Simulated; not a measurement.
# Ca₂Si: density of states around the gap, and what it means for S

Ca₂Si (space group Fm3̄m, No. 225); a = 7.002 Å. The bands were computed in the unnamed code with LDA on 14 × 14 × 14 k-points. The curves assume rigid bands and one relaxation time τ for all carriers. The cell was relaxed with the same functional.

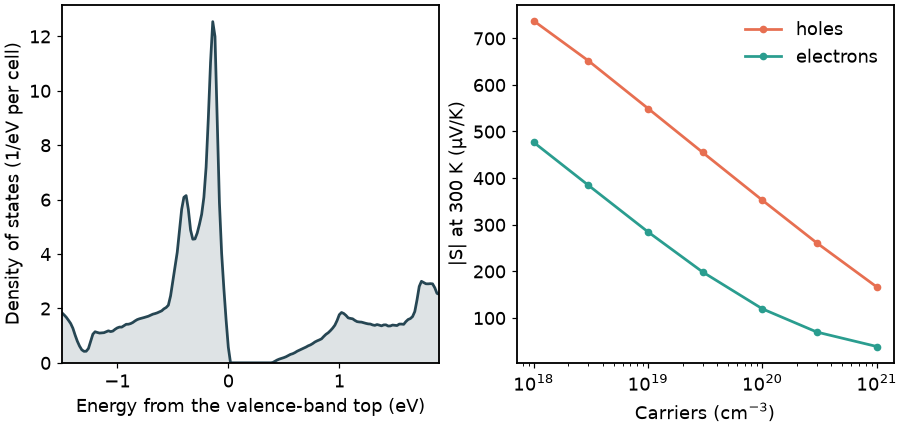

The computed gap is 0.40 eV; gaps from LDA are as a rule too small. Within 0.3 eV of the edges of the gap the cell has 2.0 states below and 0.088 above, both spins counted. Where an edge holds more states, the same number of carriers leaves the Fermi level further out of the band, so |S| is larger for holes: 352 against 119 µV/K for electrons at 10²⁰ cm⁻³. The structure is taken as given: this run doesn't tell whether it is the form that the compound takes at room conditions.

Wall times in the study that this comes from, which may hold more runs than are used here (unnamed code, LDA, Ca2Si, 3 atoms, cutoff 420 eV), all on 2 threads of Arm Neoverse V2, shared host:

| run | k-mesh | dense mesh | runs | wall time |
| --- | --- | --- | --- | --- |
| SCF | 4×4×4 | – | 1 | 0.65 s |
| cell relaxation | 8×8×8 | – | 2 | 3.1 to 4.3 s each |
| SCF | 8×8×8 | – | 1 | 1.6 s |
| SCF, dense-mesh levels and bands, from a saved state | 8×8×8 | 14×14×14 | 1 | 4.2 s |
| SCF and states at listed k-points, from a saved state | 8×8×8 | – | 1 | 3.8 s |
